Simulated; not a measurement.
# Single-point calculation of C2H5AlClN

System: C2H5AlClN, SMILES [CH3][AlH][C](=N)Cl.
Method: RKS CAM-B3LYP/x2c-TZVPPall.

The geometry comes from this level: PBE0-D4/def2-TZVP. Figures and captions count atoms from 1; the log counts them from 0 in places.

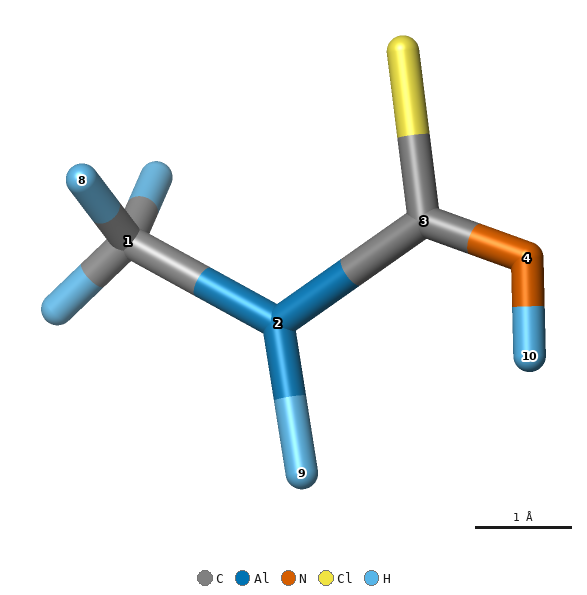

**Figure 1.** The structure (stick view, seen at a tilt; atoms are numbered from 1 in the order of the input). Sticks mark near contacts. Bond lengths as drawn: Al–C 1.94 to 1.99 Å, Al–H 1.59 Å, C–Cl 1.78 Å, C–H 1.09 to 1.10 Å, C–N 1.26 Å and H–N 1.02 Å.

**The input**
```yaml
crystal:
  periodic: [false, false, false]
  atoms:
    - {symbol: C, position_ang: [-1.784050, -0.494178, 0.132847]}
    - {symbol: Al, position_ang: [0.128699, -0.516823, 0.432666]}
    - {symbol: C, position_ang: [1.323781, 0.797569, -0.459543]}
    - {symbol: N, position_ang: [2.570554, 0.923540, -0.378579]}
    - {symbol: Cl, position_ang: [0.480156, 1.951352, -1.520776]}
    - {symbol: H, position_ang: [-2.310553, -1.291111, 0.661952]}
    - {symbol: H, position_ang: [-2.004441, -0.584916, -0.935652]}
    - {symbol: H, position_ang: [-2.206543, 0.465000, 0.450110]}
    - {symbol: H, position_ang: [0.931327, -1.518499, 1.368136]}
    - {symbol: H, position_ang: [2.954072, 0.216964, 0.251739]}
basis:
  gaussian: {orbitals: x2c-TZVPPall}
hamiltonian: {xc: {name: CAM-B3LYP}}
output: {forces: true}
```

Machine: 4 threads of INTEL XEON PLATINUM @ 2.30GHz, 23 GiB of memory available, shared host.

Command:
```bash
dft run in.yaml --threads 4 --pin off --events-out ev --progress --plain --max-ram 10444MiB
```

**Log**
```
Functional definition: CAM-B3LYP
  name "CAM-B3LYP"
  cite "Yanai, Tew & Handy, Chem. Phys. Lett. 393, 51 (2004) doi:10.1016/j.cplett.2004.06.011"
  cite "Iikura, Tsuneda, Yanai & Hirao, J. Chem. Phys. 115, 3540 (2001) doi:10.1063/1.1383587"
  cite "Becke, Phys. Rev. A 38, 3098 (1988) doi:10.1103/PhysRevA.38.3098"
  cite "Lee, Yang & Parr, Phys. Rev. B 37, 785 (1988) doi:10.1103/PhysRevB.37.785"
  cite "Vosko, Wilk & Nusair, Can. J. Phys. 58, 1200 (1980) doi:10.1139/p80-159"
  parameter alpha = 0.19
  parameter beta = 0.46
  parameter omega = 0.33/bohr
  parameter ac = 0.81
  # Exact exchange under (alpha + beta erf(omega r))/r, Becke's under what is left of 1/r.
  exchange = (1 - alpha - beta)*b88_x + beta*b88_x_sr(omega) + alpha*exact_x + beta*exact_x_lr(omega)
  correlation = (1 - ac)*vwn5_c + ac*lyp_c
1393 factors; their error is unknown
339 factors; integrals over basis functions are off by at most 1.3e-5 eV
mean field evaluation 1: about -22808.5336 eV, gradient 6.6e1 eV
mean field evaluation 2: about -22804.5452 eV, gradient 7.6e1 eV
mean field evaluation 4: about -22817.5252 eV, gradient 4.4e0 eV
mean field evaluation 8: about -22817.5689 eV, gradient 1.3e-1 eV
mean field evaluation 16: about -22817.6046 eV, gradient 1.2e-4 eV
mean field -22817.60464557 eV, -838.5315043969 hartree, gradient 4.7e-5 eV, S^2 0.000000; 0 other end points of the search recorded, 0 dependent functions left out
the calculation of the forces begins
reference -22817.60478700 eV, -838.5315095943 hartree; 27, 27 occupied and 220, 220 virtual orbitals, 1393 factors
Total energy: -22817.60478700 eV, -838.5315095943 hartree
Relativity: scalar
Atom 0 at    -1.784050    -0.494178     0.132847 Å, force     0.004942     0.007708    -0.004774 eV/Å
Atom 1 at     0.128699    -0.516823     0.432666 Å, force     0.053082    -0.064940     0.061182 eV/Å
Atom 2 at     1.323781     0.797569    -0.459543 Å, force     0.234345    -0.061110     0.083643 eV/Å
Atom 3 at     2.570554     0.923540    -0.378579 Å, force    -0.253788    -0.125783     0.064402 eV/Å
Atom 4 at     0.480156     1.951352    -1.520776 Å, force    -0.029423     0.085214    -0.073140 eV/Å
Atom 5 at    -2.310553    -1.291111     0.661952 Å, force     0.041399     0.075003    -0.050926 eV/Å
Atom 6 at    -2.004441    -0.584916    -0.935652 Å, force     0.008803     0.004330     0.102260 eV/Å
Atom 7 at    -2.206543     0.465000     0.450110 Å, force     0.027811    -0.094002    -0.028670 eV/Å
Atom 8 at     0.931327    -1.518499     1.368136 Å, force    -0.088294     0.098336    -0.093575 eV/Å
Atom 9 at     2.954072     0.216964     0.251739 Å, force     0.001121     0.075244    -0.060401 eV/Å
Dipole moment:    -0.333008    -0.479713     0.340441 e Å
```

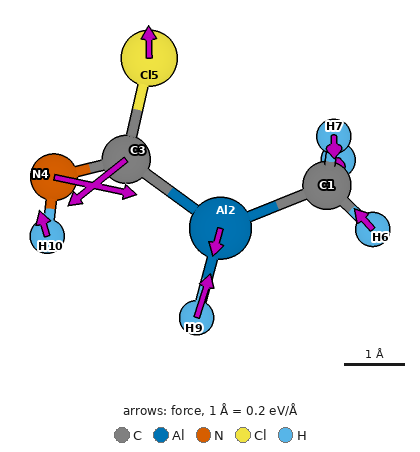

**Figure 2.** Forces on the atoms as pink arrows (ball-and-stick view, seen at an oblique angle; atoms are numbered from 1 in the order of the input); the smallest are left out. The largest act on N4 (0.29 eV/Å); C3 (0.26 eV/Å); H9 (0.16 eV/Å); Cl5 (0.12 eV/Å), among others. The geometry is not a stationary point of this energy.

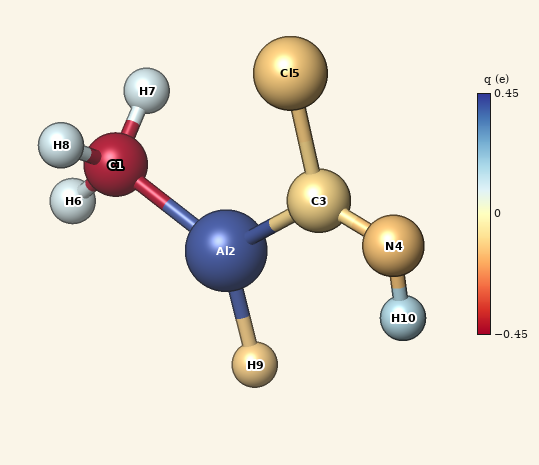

**Figure 3.** Mulliken charges, as the colour of each atom (ball-and-stick view, seen at a tilt; atoms are numbered from 1 in the order of the input; Mulliken charges depend strongly on the basis). By element: C −0.43 to −0.10, Al +0.41, N −0.13, Cl −0.12 and H −0.12 to +0.16 e.

**Results in brief**

| quantity | value |
| --- | --- |
| outcome | converged |
| total energy | −22817.6048 eV |
| SCF solution under orbital rotations | stable |
| largest force (length of the vector) | 0.290 eV/Å |
| dipole moment | 3.25 D |
| wall time | 3.6 s (CPU time 9.4 s) |
| peak memory | 0.82 GiB |

Hardware used: 4 threads of Intel Xeon Platinum 8581C. The machine was shared, and the program was a development build.
